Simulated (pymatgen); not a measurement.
# Li₂Co₂S₃O₁₂: powder lines when the lattice is scaled

Li₂Co₂S₃O₁₂ in the monoclinic space group C2/c, a = 13.092 Å, b = 8.635 Å, c = 8.807 Å and β = 115.9° (computed by DFT). Kinematic patterns for Co Kα₁ radiation (1.7890 Å), computed for this cell and for copies with all axes scaled by +1.0 % and +2.0 %.

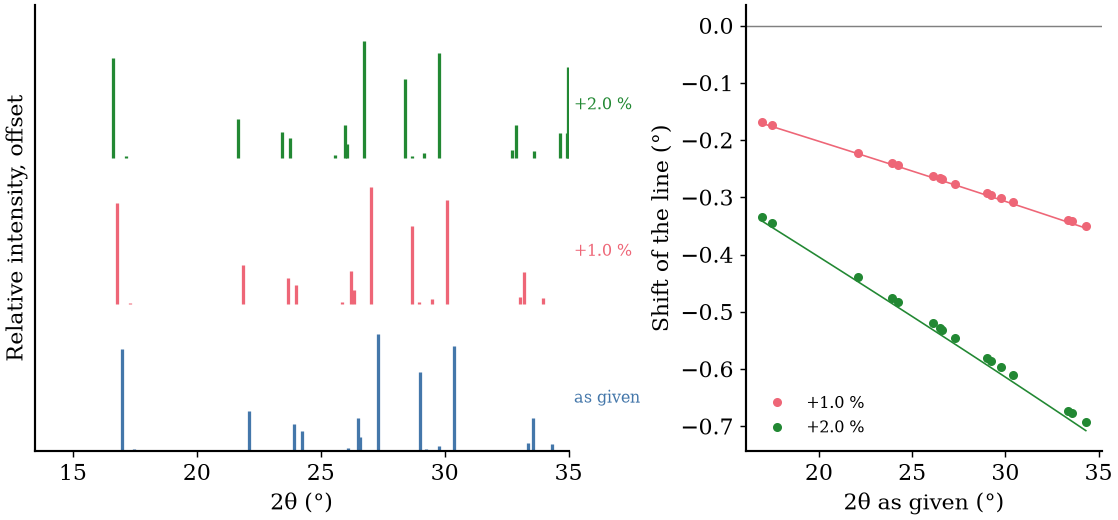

When every axis grows by 2.0 %, (111̄) at 16.96° moves by −0.33° and (222̄) at 34.31° by −0.69°. Differentiating Bragg's law gives Δ(2θ) = −2 tan θ · Δd/d (the curves on the right), so the same strain shifts lines at high angles most. That's why lattice constants are best taken from them. Whether Li₂Co₂S₃O₁₂ takes this structure at room conditions isn't tested here.

Wall times of the underlying runs (pymatgen, X-ray powder pattern, Li2Co2S3O12): 3 runs, 1.2 s each, on 1 thread of Arm Neoverse V2, shared host.
